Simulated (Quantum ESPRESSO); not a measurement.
# Bands by layer and vacuum level of the (311) face of fcc Al (9-atom slab), part 2 of 9

Wanted: the bands by layer, the work function or ionisation potential, and valence spectra of the (311) face of fcc Al (9-atom slab).

Quantum ESPRESSO 7.5; DFT, PBEsol, plane waves, ultrasoft GBRV pseudopotentials, scalar-relativistic.

So far. Step 2 (Projected DOS and spectra): At the Fermi level the DOS is 0.45 states/eV a cell, and on the broadened curves Al 3p holds 59 % of the total there.

## Step 3: Relaxing the atoms

System of this step: Al. The cell holds 9 atoms: 9 Al. Cell: a = 2.864 Å, b = 6.403 Å, c = 25.768 Å, α = 90.0°, β = 90.0°, γ = 132.1°. It derives from Al. How the cell was made: stoichiometric; both faces alike. Regions: L1, 1 atom (1 Al); L2, 1 atom (1 Al); L3, 1 atom (1 Al); mid, 3 atoms (3 Al); rest, 3 atoms (3 Al). Vacuum lies along c.

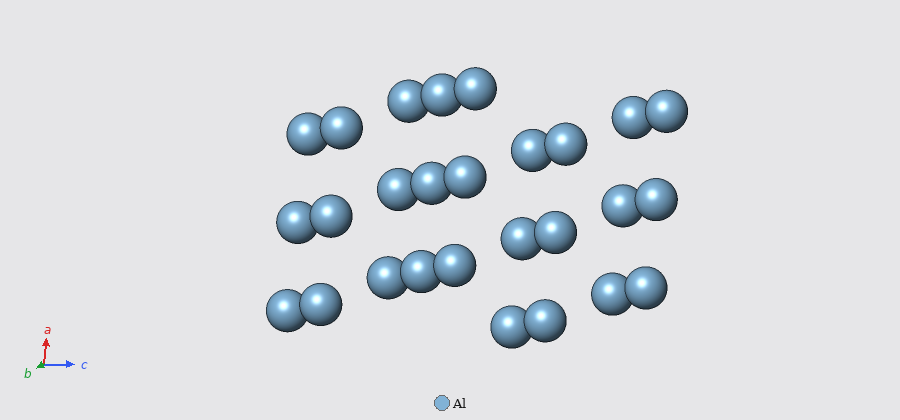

The cell of this step (aluminium light blue). 3×1×1 cells are drawn.

The cut or typed positions aren't at rest, and spectra shift with geometry, so the relaxation comes first. 3 atoms are held to stand for the bulk.

The input, relax.in:

```
&control
  calculation = 'relax'
  prefix = 'pes'
  outdir = './tmp'
  pseudo_dir = './pp'
  tprnfor = .true.
  nstep = 45
  forc_conv_thr = 0.00117
/
&system
  ibrav = 0
  nat = 9
  ntyp = 1
  ecutwfc = 40.0
  ecutrho = 200.0
  occupations = 'smearing'
  nbnd = 23
  smearing = 'fd'
  degauss = 0.00367
/
&electrons
  conv_thr = 9e-09
  mixing_beta = 0.3
  electron_maxstep = 120
  mixing_mode = 'local-TF'
/
&ions
/
ATOMIC_SPECIES
Al 26.9815 al_pbesol_v1.uspp.F.UPF
CELL_PARAMETERS angstrom
 2.863506692 0.000000000 0.000000000
 -4.295260038 4.748588641 0.000000000
 0.000000000 0.000000000 25.768026849
ATOMIC_POSITIONS crystal
Al 0.636363636 0.757575758 0.689537734
Al 0.454545455 0.303030303 0.642153301
Al 0.272727273 0.848484848 0.594768867
Al 0.090909091 0.393939394 0.547384434 0 0 0
Al 0.909090909 0.939393939 0.500000000 0 0 0
Al 0.727272727 0.484848485 0.452615566 0 0 0
Al 0.545454545 0.030303030 0.405231133
Al 0.363636364 0.575757576 0.357846699
Al 0.181818182 0.121212121 0.310462266
K_POINTS automatic
14 14 1 0 0 0
```

The run is started by

```
> OMP_NUM_THREADS=1 mpirun -n 8 pw.x -nk 8 -in relax.in > relax.out
```

What it wrote:

```text
[banner, memory and clock lines left out]
Program PWSCF v.7.5 starts

          URL

     Message from routine setup:
     using ibrav=0 with symmetry is DISCOURAGED, use correct ibrav instead

     G-vector sticks info

     bravais-lattice index     =            0
     lattice parameter (alat)  =       5.4112  a.u.
     unit-cell volume          =    2364.5065 (a.u.)^3
     number of atoms/cell      =            9
     number of atomic types    =            1
     number of electrons       =        27.00
     number of Kohn-Sham states=           23
     kinetic-energy cutoff     =      40.0000  Ry
     charge density cutoff     =     200.0000  Ry
     scf convergence threshold =      9.0E-09
     mixing beta               =       0.3000
     number of iterations used =            8  local-TF  mixing
     energy convergence thresh.=      1.0E-04
     force convergence thresh. =      1.2E-03
     Exchange-correlation= SLA  PW   PSX  PSC
                           (   1   4  10   8   0   0   0)
     nstep                     =           45

     celldm(1)=   5.411243  celldm(2)=   0.000000  celldm(3)=   0.000000
     celldm(4)=   0.000000  celldm(5)=   0.000000  celldm(6)=   0.000000

     crystal axes: (cart. coord. in units of alat)
               a(1) = (   1.000000   0.000000   0.000000 )
               a(2) = (  -1.500000   1.658312   0.000000 )
               a(3) = (   0.000000   0.000000   8.998766 )

     reciprocal axes: (cart. coord. in units 2 pi/alat)
               b(1) = (  1.000000  0.904534 -0.000000 )
               b(2) = (  0.000000  0.603023  0.000000 )
               b(3) = (  0.000000 -0.000000  0.111126 )

     PseudoPot. # 1 for Al read from file:
     ./pp/al_pbesol_v1.uspp.F.UPF
     Pseudo is Ultrasoft + core correction, Zval =  3.0
     Generated by new atomic code, or converted to UPF format
     Using radial grid of  893 points,  3 beta functions with:
                l(1) =   0
                l(2) =   1
                l(3) =   2
     Q(r) pseudized with  8 coefficients,  rinner =    0.900   0.900   0.900
                                                       0.900   0.900

     atomic species   valence    mass     pseudopotential
     Al                3.00    26.98150     Al( 1.00)

      2 Sym. Ops. (no inversion) found

   Cartesian axes

     site n.     atom                  positions (alat units)
         1        Al     tau(   1) = (  -0.5000000   1.2562973   6.2049888  )
         2        Al     tau(   2) = (   0.0000000   0.5025189   5.7785873  )
         3        Al     tau(   3) = (  -1.0000000   1.4070529   5.3521859  )
         4        Al     tau(   4) = (  -0.5000000   0.6532746   4.9257845  )
         5        Al     tau(   5) = (  -0.5000000   1.5578086   4.4993830  )
         6        Al     tau(   6) = (  -0.0000000   0.8040303   4.0729816  )
         7        Al     tau(   7) = (   0.5000000   0.0502519   3.6465802  )
         8        Al     tau(   8) = (  -0.5000000   0.9547859   3.2201787  )
         9        Al     tau(   9) = (   0.0000000   0.2010076   2.7937773  )

     number of k points=    57  Fermi-Dirac smearing, width (Ry)=  0.0037
                       cart. coord. in units 2pi/alat
        k(    1) = (   0.0000000   0.0000000   0.0000000), wk =   0.0102041
        k(    2) = (   0.0000000   0.0430730   0.0000000), wk =   0.0204082
        k(    3) = (   0.0000000   0.0861461   0.0000000), wk =   0.0204082
        k(    4) = (   0.0000000   0.1292191   0.0000000), wk =   0.0204082
        k(    5) = (   0.0000000   0.1722922   0.0000000), wk =   0.0204082
        k(    6) = (   0.0000000   0.2153652   0.0000000), wk =   0.0204082
        k(    7) = (   0.0000000   0.2584383   0.0000000), wk =   0.0204082
        k(    8) = (   0.0000000  -0.3015113   0.0000000), wk =   0.0102041
        k(    9) = (   0.0714286   0.0646096   0.0000000), wk =   0.0408163
        k(   10) = (   0.0714286   0.1076826   0.0000000), wk =   0.0408163
        k(   11) = (   0.0714286   0.1507557   0.0000000), wk =   0.0408163
        k(   12) = (   0.0714286   0.1938287   0.0000000), wk =   0.0408163
        k(   13) = (   0.0714286   0.2369018   0.0000000), wk =   0.0408163
        k(   14) = (   0.0714286   0.2799748   0.0000000), wk =   0.0408163
        k(   15) = (   0.0714286  -0.0215365   0.0000000), wk =   0.0408163
        k(   16) = (   0.1428571   0.1292191   0.0000000), wk =   0.0408163
[...]
k(   50) = (   0.4285714   0.5599496   0.0000000), wk =   0.0408163
        k(   51) = (   0.4285714   0.6030227   0.0000000), wk =   0.0204082
        k(   52) = (   0.4285714   0.2584383   0.0000000), wk =   0.0408163
        k(   53) = (   0.4285714   0.3015113   0.0000000), wk =   0.0204082
        k(   54) = (  -0.5000000  -0.4522670   0.0000000), wk =   0.0204082
        k(   55) = (  -0.5000000  -0.4091940   0.0000000), wk =   0.0408163
        k(   56) = (  -0.5000000  -0.3661209   0.0000000), wk =   0.0408163
        k(   57) = (  -0.5000000  -0.3230479   0.0000000), wk =   0.0408163

     Dense  grid:   112915 G-vectors     FFT dimensions: (  25,  60, 225)

     Smooth grid:    80763 G-vectors     FFT dimensions: (  24,  50, 200)

     Initial potential from superposition of free atoms

     starting charge      26.9788, renormalised to      27.0000

     negative rho (up, down):  2.770E-04 0.000E+00
     Starting wfcs are   36 randomized atomic wfcs

     per-process dynamical memory:   111.9 Mb

     Self-consistent Calculation

     iteration #  1     ecut=    40.00 Ry     beta= 0.30
     Davidson diagonalization with overlap
     ethr =  1.00E-02,  avg # of iterations =  3.2

     negative rho (up, down):  2.266E-05 0.000E+00

     total energy              =     -59.87895089 Ry
     estimated scf accuracy    <       0.85299639 Ry

     iteration #  2     ecut=    40.00 Ry     beta= 0.30
     Davidson diagonalization with overlap
     ethr =  3.16E-03,  avg # of iterations =  1.0

     negative rho (up, down):  6.561E-06 0.000E+00

     total energy              =     -59.80243540 Ry
     estimated scf accuracy    <       0.52523641 Ry

     iteration #  3     ecut=    40.00 Ry     beta= 0.30
     Davidson diagonalization with overlap
     ethr =  1.95E-03,  avg # of iterations =  1.2

     total energy              =     -59.83626780 Ry
     estimated scf accuracy    <       0.01831605 Ry

     iteration #  4     ecut=    40.00 Ry     beta= 0.30
     Davidson diagonalization with overlap
     ethr =  6.78E-05,  avg # of iterations =  7.9

     negative rho (up, down):  6.022E-04 0.000E+00

[...]
[... cut ...]
        k = 0.2143-0.0646 0.0000 ( 10130 PWs)   bands (ev):

[...]
k = 0.2143-0.0215 0.0000 ( 10138 PWs)   bands (ev):

[...]
k = 0.2857-0.0431 0.0000 ( 10123 PWs)   bands (ev):

[...]
k = 0.2857-0.0000 0.0000 ( 10127 PWs)   bands (ev):

[...]
k =-0.5000-0.4523 0.0000 ( 10042 PWs)   bands (ev):

[...]
k =-0.5000-0.4092 0.0000 ( 10033 PWs)   bands (ev):

[...]
k =-0.5000-0.3661 0.0000 ( 10045 PWs)   bands (ev):

[...]
k =-0.5000-0.3230 0.0000 ( 10037 PWs)   bands (ev):

[...]
the Fermi energy is     0.8698 ev

!    total energy              =     -59.83546762 Ry
[...]
smearing contrib. (-TS)   =      -0.00235597 Ry
     internal energy E=F+TS    =     -59.83311166 Ry

     The total energy is F=E-TS. E is the sum of the following terms:
     one-electron contribution =    -471.11240566 Ry
     hartree contribution      =     242.15191185 Ry
     xc contribution           =     -37.84492608 Ry
     ewald contribution        =     206.97230823 Ry

     convergence has been achieved in  10 iterations

[...]
Forces acting on atoms (cartesian axes, Ry/au):

[...]
atom    2 type  1   force =     0.00000000   -0.00109681    0.00206511
     atom    3 type  1   force =     0.00000000    0.00031270   -0.00139123
     atom    4 type  1   force =     0.00000000   -0.00068432    0.00113300
     atom    5 type  1   force =     0.00000000    0.00000102    0.00000030
     atom    6 type  1   force =     0.00000000    0.00068318   -0.00113345
     atom    7 type  1   force =     0.00000000   -0.00031291    0.00139113
     atom    8 type  1   force =     0.00000000    0.00109654   -0.00206518
     atom    9 type  1   force =     0.00000000   -0.00103523    0.00274231

     Total force =     0.005673     Total SCF correction =     0.000004
     Energy error            =      3.6E-04 Ry
     Gradient error          =      2.7E-03 Ry/Bohr

     number of scf cycles    =   6
     number of bfgs steps    =   5

     energy             old  =     -59.8351093190 Ry
     energy             new  =     -59.8354676246 Ry

     CASE: energy            _new < energy            _old

     new trust radius        =       0.0396537287 bohr
     new conv_thr            =       0.0000000002 Ry

ATOMIC_POSITIONS (crystal)
Al               0.6351739027        0.7567826024        0.6874650842
Al               0.4561406141        0.3040937424        0.6444085505
Al               0.2718087428        0.8478724945        0.5936673566
Al               0.0909090910        0.3939393940        0.5473844340    0   0   0
Al               0.9090909090        0.9393939390        0.5000000000    0   0   0
Al               0.7272727270        0.4848484850        0.4526155660    0   0   0
Al               0.5463680872        0.0309120582        0.4063326309
Al               0.3620420746        0.5746947164        0.3555914426
Al               0.1830106747        0.1220071161        0.3125349833

     XML data file
     NEW-OLD atomic charge density approx. for the potential

[...]
per-process dynamical memory:   113.6 Mb

     Self-consistent Calculation

[...]
total energy              =     -59.83571347 Ry
     estimated scf accuracy    <       0.00015177 Ry

     iteration #  2     ecut=    40.00 Ry     beta= 0.30
     Davidson diagonalization with overlap
     ethr =  5.62E-07,  avg # of iterations =  1.1

     negative rho (up, down):  3.531E-04 0.000E+00

     total energy              =     -59.83568417 Ry
     estimated scf accuracy    <       0.00008957 Ry

     iteration #  3     ecut=    40.00 Ry     beta= 0.30
     Davidson diagonalization with overlap
     ethr =  3.32E-07,  avg # of iterations =  1.6

     negative rho (up, down):  3.426E-04 0.000E+00

     total energy              =     -59.83569766 Ry
     estimated scf accuracy    <       0.00000301 Ry

     iteration #  4     ecut=    40.00 Ry     beta= 0.30
     Davidson diagonalization with overlap
     ethr =  1.11E-08,  avg # of iterations =  2.1

     negative rho (up, down):  3.338E-04 0.000E+00

     total energy              =     -59.83569800 Ry
     estimated scf accuracy    <       0.00000111 Ry

     iteration #  5     ecut=    40.00 Ry     beta= 0.30
     Davidson diagonalization with overlap
     ethr =  4.10E-09,  avg # of iterations =  1.2

     negative rho (up, down):  3.343E-04 0.000E+00

     total energy              =     -59.83569809 Ry
     estimated scf accuracy    <       0.00000006 Ry

     iteration #  6     ecut=    40.00 Ry     beta= 0.30
     Davidson diagonalization with overlap
     ethr =  2.26E-10,  avg # of iterations =  3.2

     negative rho (up, down):  3.308E-04 0.000E+00

     total energy              =     -59.83569811 Ry
     estimated scf accuracy    <       0.00000004 Ry

     iteration #  7     ecut=    40.00 Ry     beta= 0.30
     Davidson diagonalization with overlap
     ethr =  1.39E-10,  avg # of iterations =  1.4

     negative rho (up, down):  3.293E-04 0.000E+00

     total energy              =     -59.83569812 Ry
     estimated scf accuracy    <          2.6E-09 Ry

     iteration #  8     ecut=    40.00 Ry     beta= 0.30
     Davidson diagonalization with overlap
     ethr =  9.59E-12,  avg # of iterations =  2.4

     negative rho (up, down):  3.284E-04 0.000E+00

     total energy              =     -59.83569812 Ry
     estimated scf accuracy    <          6.9E-10 Ry

     iteration #  9     ecut=    40.00 Ry     beta= 0.30
     Davidson diagonalization with overlap
     ethr =  2.56E-12,  avg # of iterations =  1.2

     negative rho (up, down):  3.274E-04 0.000E+00

     End of self-consistent calculation

[...]
k = 0.0000-0.3015 0.0000 ( 10104 PWs)   bands (ev):

[...]
k = 0.0714 0.1938 0.0000 ( 10139 PWs)   bands (ev):

[...]
k = 0.0714 0.2369 0.0000 ( 10110 PWs)   bands (ev):

[...]
3.9795   4.2058   4.8583   5.0244   5.6065   5.7086   6.0086

          k = 0.0714 0.2800 0.0000 ( 10112 PWs)   bands (ev):

[...]
4.2460   4.5860   4.7111   4.8391   5.3471   5.6232   5.9475

          k = 0.0714-0.0215 0.0000 ( 10155 PWs)   bands (ev):

[...]
2.4902   3.2718   4.2393   4.4405   5.0369   5.3552   5.4843

          k = 0.1429 0.1292 0.0000 ( 10155 PWs)   bands (ev):

[...]
2.9609   3.0964   4.0645   4.1172   4.8312   5.0207   5.2896

          k = 0.1429 0.1723 0.0000 ( 10131 PWs)   bands (ev):

[...]
-2.2591  -1.3212  -0.3611   0.6655   0.8544   1.6100   2.3134   2.5961
     2.9785   3.2907   3.9655   4.4861   4.7451   5.0554   5.2958

          k = 0.1429 0.2154 0.0000 ( 10121 PWs)   bands (ev):

    -8.7599  -7.9342  -6.8998  -6.7426  -6.0144  -5.2458  -4.5540  -3.4574
    -2.5150  -1.3612  -0.6228   0.5625   1.9392   2.0614   2.6067   2.8024
     3.0715   3.6984   4.1726   4.3914   4.8749   5.2576   5.8657

          k = 0.1429 0.2584 0.0000 ( 10100 PWs)   bands (ev):

    -8.3979  -7.6269  -7.4074  -6.7255  -6.2338  -5.4916  -4.5146  -3.7815
    -2.3872  -1.6755  -0.5631   0.3751   2.0727   2.6709   2.7663   3.0601
     3.4809   4.1474   4.3386   4.8437   4.9614   5.3425   5.7775

          k = 0.1429 0.3015 0.0000 ( 10092 PWs)   bands (ev):

    -8.0086  -7.9369  -7.1743  -7.1107  -5.9299  -5.8714  -4.2634  -4.0993
    -2.1422  -1.9837  -0.4776   0.2604   2.1376   2.5980   2.7434   3.3500
     4.0751   4.3762   4.5454   4.7837   4.9809   5.4604   5.5295

          k = 0.1429-0.0861 0.0000 ( 10144 PWs)   bands (ev):

    -9.4564  -8.6167  -7.3734  -5.7020  -4.8427  -4.1084  -3.5631  -2.8041
    -1.6004  -1.2336  -1.
```

Run time: 6.6 min. Hardware: 8 MPI ranks of Arm Neoverse V2, shared host.

Relaxation path:

```
step  energy less that of the first step (eV)  largest force (eV/Å)
   1                                   0.0000                0.1831
   2                                  -0.0026                0.1688
   3                                  -0.0052                0.1534
   4                                  -0.0088                0.1312
   5                                  -0.0133                0.1020
   6                                  -0.0182                0.0754
   7                                  -0.0213                0.0597
   8                                  -0.0216                0.0621
   9                                  -0.0220                0.0634
  10                                  -0.0224                0.0633
```

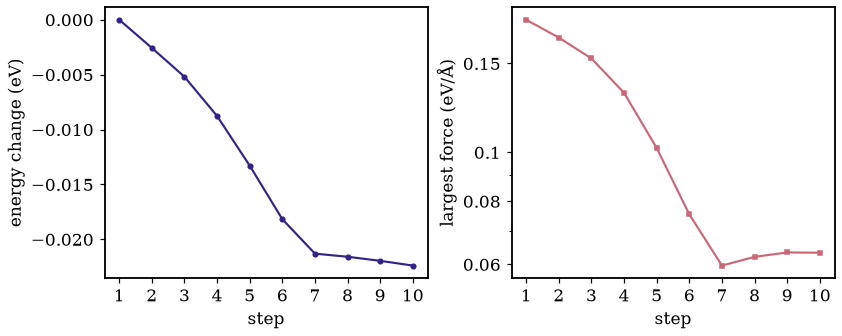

Energy and largest force along the relaxation.

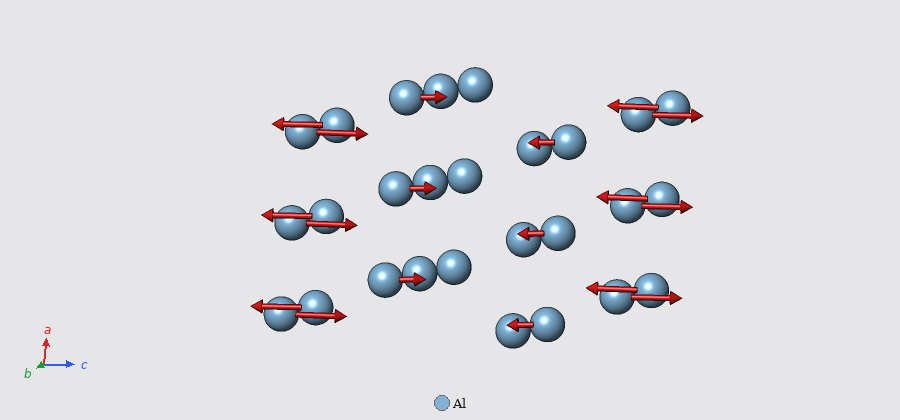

Displacements in the relaxation, exaggerated; the longest in the cell stands for 0.06 Å. 3×1×1 cells are drawn.

The atoms that moved most (Å):

```
atom     dx      dy      dz  length
 Al9  0.000  -0.003   0.063   0.063
 Al1  0.000   0.003  -0.063   0.063
 Al2  0.000  -0.001   0.062   0.062
 Al8  0.000   0.001  -0.062   0.062
 Al3  0.000  -0.002  -0.033   0.033
 Al7  0.000   0.002   0.033   0.033
```

Numbers from this step:

```
free energy  : -814.1072 eV
Fermi energy : 0.8552 eV
```

The relaxation ends 2.5 meV an atom lower, with a reported largest force of 0.063 eV/Å.

(Continued in part 3 of 9.)

[Logs are printed without paths, hosts, clocks, repeated set-up lines and the standing remarks that a program may print on its own settings, such as how far it seeks lower states.]

[Hosts, paths, dates, database ids (printed as entryN), source tags and the programs' standing remarks are cut or masked in the printed files.]

[Maps of the electrostatic potential energy from the unnamed code leave out the sawtooth potential of an applied field or a dipole correction, so their vacuum need not be flat; work functions include it.]
